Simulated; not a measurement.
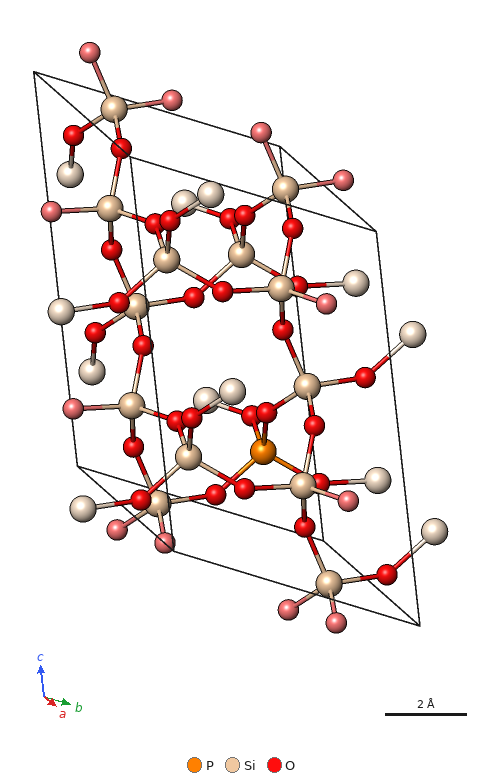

**Figure 1.** The structure (ball-and-stick view of the reduced cell, seen slightly off an axis; neighbours outside the cell are drawn fainter). Near neighbours in the crystal (not all of them lie inside the picture): P has 4 O at 1.61 Å; Si has 4 O at 1.61 Å; O has 1 P at 1.61 Å and 1 Si at 1.61 Å; O has 2 Si at 1.61 Å.

## Field-gradient calculation, with input and output: Si₁₁PO₂₄ (part 1 of 3)

System: Si₁₁PO₂₄ (defect cell, 36 atoms in the cell).
Method: DFT, PBE, plane waves, PAW, spin-polarised.

The structure derives from an entry of the Crystallography Open Database. Figures and captions count atoms from 1; the log counts them from 0 in places.

Input:
```yaml
crystal:
  lattice:
    - [-7.37454, 4.2576926541, 5.4084]
    - [7.37454, -4.2576926541, 5.4084]
    - [2.45818, 4.2576926541, -5.4084]
  atoms:
    - { symbol: P, position: [0.3333333334, 0.5681983334, 0.234865], spin: 1.0 }
    - { symbol: Si, position: [0.8333333334, 0.0681983334, 0.234865] }
    - { symbol: Si, position: [0.8333333334, 0.5681983334, 0.734865] }
    - { symbol: Si, position: [0.3333333334, 0.0681983334, 0.734865] }
    - { symbol: Si, position: [0.4015316666, 0.1666666666, 0.234865] }
    - { symbol: Si, position: [0.9015316666, 0.6666666666, 0.234865] }
    - { symbol: Si, position: [0.9015316666, 0.1666666666, 0.734865] }
    - { symbol: Si, position: [0.4015316666, 0.6666666666, 0.734865] }
    - { symbol: Si, position: [0.265135, 0.265135, 0.53027] }
    - { symbol: Si, position: [0.765135, 0.765135, 0.53027] }
    - { symbol: Si, position: [0.765135, 0.265135, 0.03027] }
    - { symbol: Si, position: [0.265135, 0.765135, 0.03027] }
    - { symbol: O, position: [0.52658, 0.59956, 0.34056] }
    - { symbol: O, position: [0.02658, 0.09956, 0.34056] }
    - { symbol: O, position: [0.02658, 0.59956, 0.84056] }
    - { symbol: O, position: [0.52658, 0.09956, 0.84056] }
    - { symbol: O, position: [0.2991033334, 0.5923333334, 0.43919] }
    - { symbol: O, position: [0.7991033333, 0.0923333334, 0.43919] }
    - { symbol: O, position: [0.7991033333, 0.5923333334, 0.93919] }
    - { symbol: O, position: [0.2991033334, 0.0923333334, 0.93919] }
    - { symbol: O, position: [0.3526866666, 0.4864766666, 0.72025] }
    - { symbol: O, position: [0.8526866666, 0.9864766666, 0.72025] }
    - { symbol: O, position: [0.8526866666, 0.4864766666, 0.22025] }
    - { symbol: O, position: [0.3526866666, 0.9864766666, 0.22025] }
    - { symbol: O, position: [0.31398, 0.241, 0.34056] }
    - { symbol: O, position: [0.81398, 0.741, 0.34056] }
    - { symbol: O, position: [0.81398, 0.241, 0.84056] }
    - { symbol: O, position: [0.31398, 0.741, 0.84056] }
    - { symbol: O, position: [0.6400866666, 0.3468566666, 0.43919] }
    - { symbol: O, position: [0.1400866666, 0.8468566666, 0.43919] }
    - { symbol: O, position: [0.1400866666, 0.3468566666, 0.93919] }
    - { symbol: O, position: [0.6400866666, 0.8468566666, 0.93919] }
    - { symbol: O, position: [0.8675633334, 0.7337733333, 0.72025] }
    - { symbol: O, position: [0.3675633334, 0.2337733334, 0.72025] }
    - { symbol: O, position: [0.3675633334, 0.7337733333, 0.22025] }
    - { symbol: O, position: [0.8675633334, 0.2337733334, 0.22025] }
magnetization:
  spin_polarized: true
kpoints:
  mp_grid: { grid: [3, 3, 4] }
scf:
  occupations: { method: fermi_dirac, width: 0.01 }
hamiltonian:
  xc: pbe
  pseudopotentials: { kind: paw }
output:
  forces: true
  stress: true
  populations: true
  efg: { quadrupole_moments_barn: { O: -0.02558 }, contact_densities: true }
  write_density: true
  write_potential: true
  elf: true
  volumetric_format: npy
accuracy: high
```

Launched with:
```bash
dft run input.yaml --threads 4 --pin off --max-ram 8192MiB --backend cpu --events-out ev --progress --plain --runs-dir out
```

Output:
```
Engine: dft, x86_64-unknown-linux-gnu
Pseudopotentials: kind: paw
Pseudopotential: P, paw, valence charge 5, recommended cutoff 420 eV (normal), P.paw
Pseudopotential: Si, paw, valence charge 4, recommended cutoff 420 eV (normal), Si.paw
Pseudopotential: O, paw, valence charge 6, recommended cutoff 420 eV (normal), O.paw
Functional definition: PBE
  parameter kappa = 0.804
  parameter beta = 0.06672455060314922
  exchange = pbe_x(kappa = kappa, mu = beta*pi^2/3)
  correlation = pbe_c(beta = beta)
Crystal: 36 atoms, lattice volume = 452.842 Å³
Basis set: ecut = 420 eV, 8907 PW (Γ), exchange–correlation on 160×160×120 points (8 copies of the dense FFT grid, shifted against one another)
Bands: 133, of which v1, the nominal top of the filled ones, is band 97 counted from 1 (96 counted from 0)
Symmetry: 1 space group operations
Space group: P1 (ITA 1), of the structure as read, at distance tolerance 7.7e-5 Å
Magnetic group: BNS 1.1 (UNI 1), of the structure as read, at distance tolerance 7.7e-5 Å
k-points: 19 of 36 (time reversal used)
Non-local potential: P, projectors of the file, l = 0: 2, l = 1: 2, l = 2: 2
Non-local potential: Si, projectors of the file, l = 0: 2, l = 1: 2, l = 2: 2
Non-local potential: O, projectors of the file, l = 0: 2, l = 1: 2, l = 2: 1
PAW form: soft (Blöchl's): semilocal exchange-correlation on the pseudo side does not see the compensation charge
PAW one-centre angular grid: P, 110 points (default); XC on 64 Gauss nodes
PAW one-centre angular grid: Si, 110 points (default); XC on 64 Gauss nodes
PAW one-centre angular grid: O, 110 points (default); XC on 64 Gauss nodes
Initial density: superposition of atomic densities (chi_scale 0.1, normalization cell, long waves kept (reshape's long-wave potential 0.02 eV rms))
Starting moments: Σ|m| = 1 μB on 1 of 36 sites
Initial wavefunctions: pseudopotential atomic-orbital guess
Functional: x = pbe(κ = 0.804, μ = 0.2195149727645171), c = pbe(β = 0.06672455060314922)
SCF iter   1: F=—  HF=-21423.143306 eV  |F-HF|=—  |Δ(HF+E_count)|=         —  Δρ=6.62e-2 (↑6.62e-2 ↓6.55e-2)  dr2=7.17e1  dr2_m=9.40e-2  M=0.277 μB ∫|m|=0.342 μB  β_m=0.30  ethr=3.10e-3  ⟨swp⟩=8.2  Hψ=26123  notcnv=0  defer=405
preconditioner: auto → Resta (q_TF=auto, 2.367 Å⁻¹)  ε∞=3.1  [insulator: Δε(μ)=0.089 eV  Ē_g=14.404 eV  σ=0.010 eV  W_gap=0.98  n_scr=104 (ndim 8)  ℏωp=21.0 eV  f_vac=0.005  D(μ)=0.19/eV (n_scr^D=0)  ε∞_Penn≈3.1]
spin=Collinear: Resta preconditioning applied to the charge; magnetization (m = ρ↑ − ρ↓) channel mixes plain (no charge-response kernel on spin).
SCF iter   2: F=—  HF=-21405.794762 eV  |F-HF|=—  |Δ(HF+E_count)|=    1.73e1  Δρ=3.07e-2 (↑3.07e-2 ↓3.04e-2)  dr2=1.59e1  dr2_m=4.51e-2  M=0.278 μB ∫|m|=0.336 μB  β_m=0.30  ethr=3.10e-3  ⟨swp⟩=3.1  Hψ=9935  notcnv=0  defer=1136
SCF iter   3: F=—  HF=-21402.179384 eV  |F-HF|=—  |Δ(HF+E_count)|=    3.62e0  Δρ=1.61e-2 (↑1.57e-2 ↓1.61e-2)  dr2=1.95e0  dr2_m=2.27e-2  M=0.278 μB ∫|m|=0.334 μB  β_m=0.30  ethr=3.10e-3  ⟨swp⟩=4.1  Hψ=9333  notcnv=0  defer=1146
SCF iter   4: F=—  HF=-21402.139831 eV  |F-HF|=—  |Δ(HF+E_count)|=   3.96e-2  Δρ=2.53e-3 (↑2.16e-3 ↓2.53e-3)  dr2=4.81e-2  dr2_m=1.23e-2  M=0.279 μB ∫|m|=0.322 μB  β_m=0.30  ethr=1.01e-3  ⟨swp⟩=4.1  Hψ=8917  notcnv=0  defer=1140
SCF iter   5: F=—  HF=-21402.170977 eV  |F-HF|=—  |Δ(HF+E_count)|=   3.11e-2  Δρ=1.95e-3 (↑1.77e-3 ↓1.95e-3)  dr2=2.08e-2  dr2_m=7.12e-3  M=0.274 μB ∫|m|=0.311 μB  β_m=0.30  ethr=2.49e-5  ⟨swp⟩=3.5  Hψ=6938  notcnv=0  defer=1140
SCF iter   6: F=—  HF=-21402.203512 eV  |F-HF|=—  |Δ(HF+E_count)|=   3.25e-2  Δρ=1.14e-3 (↑1.14e-3 ↓9.70e-4)  dr2=1.46e-3  dr2_m=4.22e-3  M=0.267 μB ∫|m|=0.298 μB  β_m=0.30  ethr=1.08e-5  ⟨swp⟩=3.9  Hψ=7708  notcnv=0  defer=1140
SCF iter   7: F=—  HF=-21402.208176 eV  |F-HF|=—  |Δ(HF+E_count)|=   4.66e-3  Δρ=8.06e-4 (↑8.06e-4 ↓7.75e-4)  dr2=2.76e-4  dr2_m=2.51e-3  M=0.258 μB ∫|m|=0.286 μB  β_m=0.30  ethr=7.58e-7  ⟨swp⟩=2.9  Hψ=7970  notcnv=0  defer=1140
Mixer restart at iter 7: flushing history
spin-set hold released at iteration 7 (site moments contracting): the magnetisation degrees of freedom join the quasi-Newton model from the next iteration; the mixer history was flushed
SCF iter   8: F=—  HF=-21402.210028 eV  |F-HF|=—  |Δ(HF+E_count)|=   1.85e-3  Δρ=6.23e-4 (↑6.23e-4 ↓6.06e-4)  dr2=1.50e-4  dr2_m=1.52e-3  M=0.249 μB ∫|m|=0.274 μB  β_m=0.64  ethr=1.43e-7  ⟨swp⟩=2.7  Hψ=7830  notcnv=0  defer=1140
SCF iter   9: F=—  HF=-21402.213335 eV  |F-HF|=—  |Δ(HF+E_count)|=   3.31e-3  Δρ=2.20e-4 (↑2.20e-4 ↓1.98e-4)  dr2=1.42e-5  dr2_m=1.79e-4  M=0.195 μB ∫|m|=0.213 μB  β_m=0.82  ethr=7.77e-8  ⟨swp⟩=3.9  Hψ=10940  notcnv=0  defer=1140
SCF iter  10: F=—  HF=-21402.213640 eV  |F-HF|=—  |Δ(HF+E_count)|=   3.05e-4  Δρ=1.70e-4 (↑1.70e-4 ↓1.70e-4)  dr2=3.90e-6  dr2_m=1.19e-4  M=0.179 μB ∫|m|=0.195 μB  β_m=0.87  ethr=7.34e-9  ⟨swp⟩=3.5  Hψ=11175  notcnv=0  defer=1140
SCF iter  11: F=—  HF=-21402.213990 eV  |F-HF|=—  |Δ(HF+E_count)|=   3.50e-4  Δρ=9.74e-5 (↑9.74e-5 ↓5.89e-5)  dr2=6.47e-5  dr2_m=6.00e-6  M=0.129 μB ∫|m|=0.138 μB  β_m=0.79  ethr=2.02e-9  ⟨swp⟩=4.5  Hψ=14326  notcnv=0  defer=1140
SCF iter  12: F=—  HF=-21402.214062 eV  |F-HF|=—  |Δ(HF+E_count)|=   7.25e-5  Δρ=3.96e-5 (↑2.64e-5 ↓3.96e-5)  dr2=3.24e-6  dr2_m=3.99e-6  M=0.122 μB ∫|m|=0.130 μB  β_m=0.90  ethr=2.02e-9  ⟨swp⟩=3.3  Hψ=10345  notcnv=0  defer=1140
SCF iter  13: F=—  HF=-21402.214073 eV  |F-HF|=—  |Δ(HF+E_count)|=   1.09e-5  Δρ=2.04e-5 (↑2.04e-5 ↓1.95e-5)  dr2=3.44e-7  dr2_m=1.57e-6  M=0.112 μB ∫|m|=0.119 μB  β_m=0.95  ethr=1.68e-9  ⟨swp⟩=3.5  Hψ=10025  notcnv=0  defer=1140
SCF iter  14: F=—  HF=-21402.214083 eV  |F-HF|=—  |Δ(HF+E_count)|=   9.27e-6  Δρ=1.70e-5 (↑1.70e-5 ↓1.64e-5)  dr2=2.68e-7  dr2_m=1.09e-6  M=0.101 μB ∫|m|=0.107 μB  β_m=0.94  ethr=5.18e-11  ⟨swp⟩=23.6  Hψ=56613  notcnv=0
SCF iter  15: F=—  HF=-21402.214090 eV  |F-HF|=—  |Δ(HF+E_count)|=   7.68e-6  Δρ=1.52e-5 (↑1.44e-5 ↓1.52e-5)  dr2=1.36e-7  dr2_m=8.71e-7  M=0.089 μB ∫|m|=0.095 μB  β_m=0.73  ethr=1.39e-10  ⟨swp⟩=3.9  Hψ=11653  notcnv=0
SCF iter  16: F=—  HF=-21402.214099 eV  |F-HF|=—  |Δ(HF+E_count)|=   8.48e-6  Δρ=1.33e-5 (↑1.25e-5 ↓1.33e-5)  dr2=4.40e-8  dr2_m=6.80e-7  M=0.075 μB ∫|m|=0.080 μB  β_m=0.11  ethr=5.18e-11  ⟨swp⟩=15.5  Hψ=45249  notcnv=0
SCF iter  17: F=—  HF=-21402.214103 eV  |F-HF|=—  |Δ(HF+E_count)|=   4.15e-6  Δρ=1.29e-5 (↑1.17e-5 ↓1.29e-5)  dr2=8.53e-8  dr2_m=6.21e-7  M=0.067 μB ∫|m|=0.072 μB  β_m=0.71  ethr=2.28e-11  ⟨swp⟩=13.9  Hψ=41041  notcnv=0
SCF iter  18: F=—  HF=-21402.214108 eV  |F-HF|=—  |Δ(HF+E_count)|=   4.81e-6  Δρ=1.02e-5 (↑9.33e-6 ↓1.02e-5)  dr2=4.52e-8  dr2_m=3.89e-7  M=0.057 μB ∫|m|=0.061 μB  β_m=0.09  ethr=2.28e-11  ⟨swp⟩=14.5  Hψ=43846  notcnv=0
SCF iter  19: F=—  HF=-21402.214110 eV  |F-HF|=—  |Δ(HF+E_count)|=   2.61e-6  Δρ=7.96e-6 (↑7.54e-6 ↓7.96e-6)  dr2=6.67e-8  dr2_m=2.37e-7  M=0.050 μB ∫|m|=0.053 μB  β_m=0.91  ethr=2.28e-11  ⟨swp⟩=13.1  Hψ=40545  notcnv=0
SCF iter  20: F=—  HF=-21402.214117 eV  |F-HF|=—  |Δ(HF+E_count)|=   6.45e-6  Δρ=8.71e-6 (↑5.82e-6 ↓8.71e-6)  dr2=3.97e-7  dr2_m=1.67e-7  M=0.014 μB ∫|m|=0.015 μB  β_m=0.95  ethr=2.28e-11  ⟨swp⟩=15.9  Hψ=52514  notcnv=0
SCF iter  21: F=—  HF=-21402.214117 eV  |F-HF|=—  |Δ(HF+E_count)|=   5.15e-7  Δρ=3.69e-6 (↑2.79e-6 ↓3.69e-6)  dr2=6.51e-8  dr2_m=3.50e-8  M=0.005 μB ∫|m|=0.006 μB  β_m=0.98  ethr=2.28e-11  ⟨swp⟩=9.1  Hψ=41062  notcnv=0
SCF iter  22: F=—  HF=-21402.214117 eV  |F-HF|=—  |Δ(HF+E_count)|=   1.09e-7  Δρ=2.90e-6 (↑2.10e-6 ↓2.90e-6)  dr2=6.47e-8  dr2_m=1.28e-8  M=0.003 μB ∫|m|=0.004 μB  β_m=0.87  ethr=2.28e-11  ⟨swp⟩=11.7  Hψ=36407  notcnv=0
SCF iter  23: F=—  HF=-21402.214117 eV  |F-HF|=—  |Δ(HF+E_count)|=   8.31e-9  Δρ=1.14e-6 (↑7.41e-7 ↓1.14e-6)  dr2=7.18e-9  dr2_m=2.26e-9  M=0.003 μB ∫|m|=0.003 μB  β_m=0.85  ethr=2.28e-11  ⟨swp⟩=9.1  Hψ=29140  notcnv=0
iter 24 met the thresholds in force, and the SCF goes on for the forces or the stress (scf.convergence.dr2_threshold)
SCF iter  24: F=-21402.214117 eV  HF=-21402.214117 eV  |F-HF|=1.35e-10  |Δ(HF+E_count)|=   8.65e-9  Δρ=2.78e-7 (↑2.54e-7 ↓2.78e-7)  dr2=4.41e-10  dr2_m=1.83e-10  M=0.002 μB ∫|m|=0.002 μB  β_m=0.79  ethr=3.72e-12  ⟨swp⟩=9.9  Hψ=31531  notcnv=0
SCF iter  25: F=-21402.214117 eV  HF=-21402.214117 eV  |F-HF|=1.46e-11  |Δ(HF+E_count)|=   3.73e-9  Δρ=1.40e-7 (↑1.40e-7 ↓1.27e-7)  dr2=8.91e-11  dr2_m=6.05e-11  M=0.001 μB ∫|m|=0.001 μB  ethr=1.00e-12  ⟨swp⟩=9.1  Hψ=29591  notcnv=0
SCF 1 converged in 25 iterations: F = -21402.214117 eV  dr2 = 8.91e-11
  greatest PAW one-centre occupation: 0.871 electrons in one spin orbital (limit 2), on the O atom at site 16 (counted from 0), in its partial waves of l = 0
```

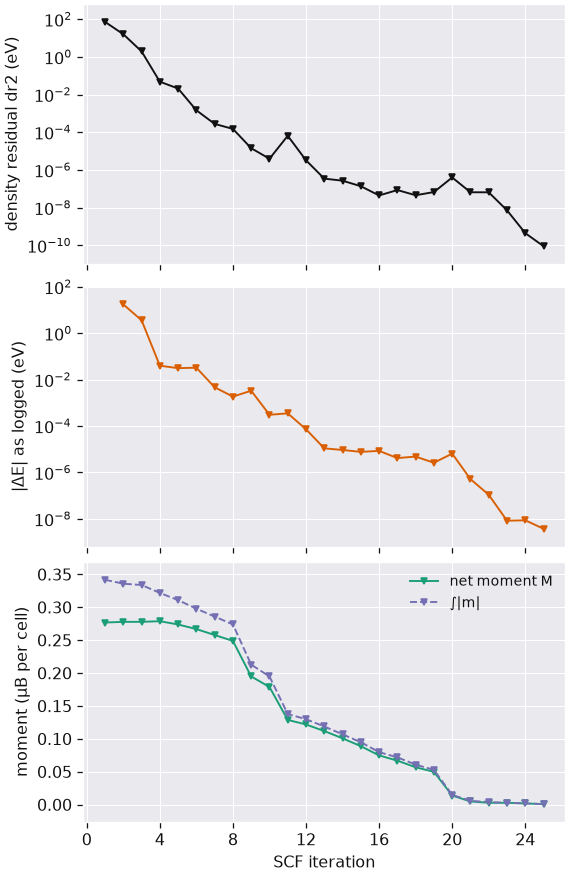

**Figure 2.** Convergence of the self-consistent field: density residual dr2, size of the energy change and magnetic moment against the SCF iteration. The residual falls unevenly and jumps up by a factor of two or more 2 times on the way down. The net moment goes from 0.3 to 0.0 μB per cell, and ∫|m| falls to zero.

```
SCF converged after 25 iterations
Magnetization: 0.0013 μB (96.5007 up, 96.4993 down)
Absolute magnetization: 0.0014 μB (∫|ρ↑−ρ↓|, with the PAW one-centre terms)
Spin contamination: 0.0000 ħ² per cell (⟨S²⟩ above its minimum at these occupations)
Per-site moments (μB) at R_I (Å): [(0.00015885286645351767, 0.6630783230270547), (2.481447307267982e-7, 0.663078323027054), (4.794021811135847e-7, 0.6630783230270542), (1.0507093084681289e-7, 0.6630783230270545), (9.462948072782406e-7, 0.6630783230307677), (2.3373756394659627e-7, 0.663078323030768), (1.1486110247387e-5, 0.6630783230307673), (1.2680039885617406e-5, 0.6630783230307679), (1.824236302001127e-7, 0.663078323025251), (1.2419251099477913e-5, 0.6630783230307682), (1.6291117536271763e-7, 0.6630783230252512), (1.4295161668883412e-5, 0.6630783230307681), (9.848813156582602e-5, 0.6630783230270547), (1.788986387386467e-6, 0.663078323027054), (3.7661713361846585e-6, 0.6630783230270542), (1.4318687009286642e-6, 0.6630783230270545), (9.751499305385172e-5, 0.6630783233822866), (1.1631715479768847e-5, 0.663078323345306), (9.643299840857864e-7, 0.6630783233453066), (1.9033885048460113e-6, 0.663078323382287), (6.850579396448087e-6, 0.6630783230307679), (8.695535756657128e-6, 0.6630783230307682), (1.1798090577930948e-6, 0.6630783230307682), (1.0342434618287784e-5, 0.6630783230307681), (3.0236743468516157e-6, 0.6630783230307677), (6.581374365815984e-6, 0.663078323030768), (3.4676027693465396e-6, 0.6630783230307673), (1.345198877500515e-5, 0.6630783230307679), (1.2541261485095775e-6, 0.6630783233840897), (2.0863880947627865e-6, 0.6630783233840895), (9.655040801912337e-5, 0.6630783233840899), (3.897134104641399e-6, 0.6630783233840893), (9.67696838549565e-6, 0.6630783233634615), (1.6113869432484118e-6, 0.663078323025251), (9.94262074563248e-5, 0.6630783233634615), (1.6009467093074977e-6, 0.6630783230252512)]
Free energy (F): -21402.214117 eV
Harris-Foulkes:  -21402.214117 eV  (|F-HF|=1.46e-11)
Internal energy: -21402.212760 eV  (E = F + TS)
E sigma→0 (E₀):  -21402.213439 eV
Entropy (-TS):   -0.001358 eV (-0.038 meV/atom)
Fermi energy:    8.831781 eV
```

The run behind this (36 atoms in its input) took 3.2 min of wall time on 4 threads of Intel Xeon 6975P-C (Granite Rapids), with a peak memory of 2.7 GiB. The host was shared, and the program was a development build.
